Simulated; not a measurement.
# Phonon branches of Zr

Zirconium (Zr) in the hexagonal space group P6₃/mmc; a = 3.232 Å and c = 5.179 Å. The plot shows phonons computed with PBE by density-functional perturbation theory on 4 × 4 × 2 wavevectors (a plane-wave cutoff of 789 eV and 12 × 12 × 6 k-points). The density of states beside it is slightly smoothed.

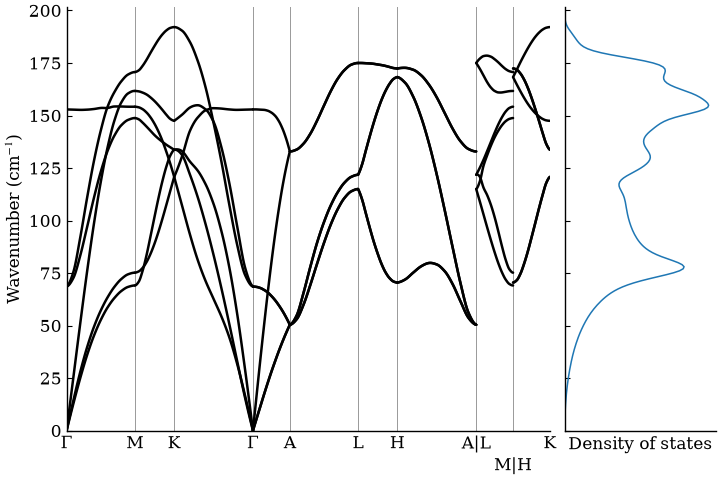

The primitive cell holds two atoms, which makes six branches: three acoustic ones and three optical ones. The highest frequency on these lines is 192 cm⁻¹, at K. The zero-point energy comes to 22.7 meV per atom.

| point | frequencies (cm⁻¹) |
| --- | --- |
| Γ | 0.0 (3×), 68.6 (2×), 153 |
| M | 69.1, 75.2, 149, 154, 162, 171 |
| K | 121 (2×), 134 (2×), 148, 192 |
| A | 50.4 (4×), 133 (2×) |
| L | 115 (2×), 122 (2×), 175 (2×) |
| H | 70.5 (2×), 168 (2×), 172 (2×) |

Measured cost: 3.1 min on 16 threads of Arm Neoverse V2, shared host (DFPT phonons and electron-phonon coupling, PBE, Zr, 2 atoms, k-mesh 12×12×6, cutoff 789.1 eV, q-mesh 4×4×2).
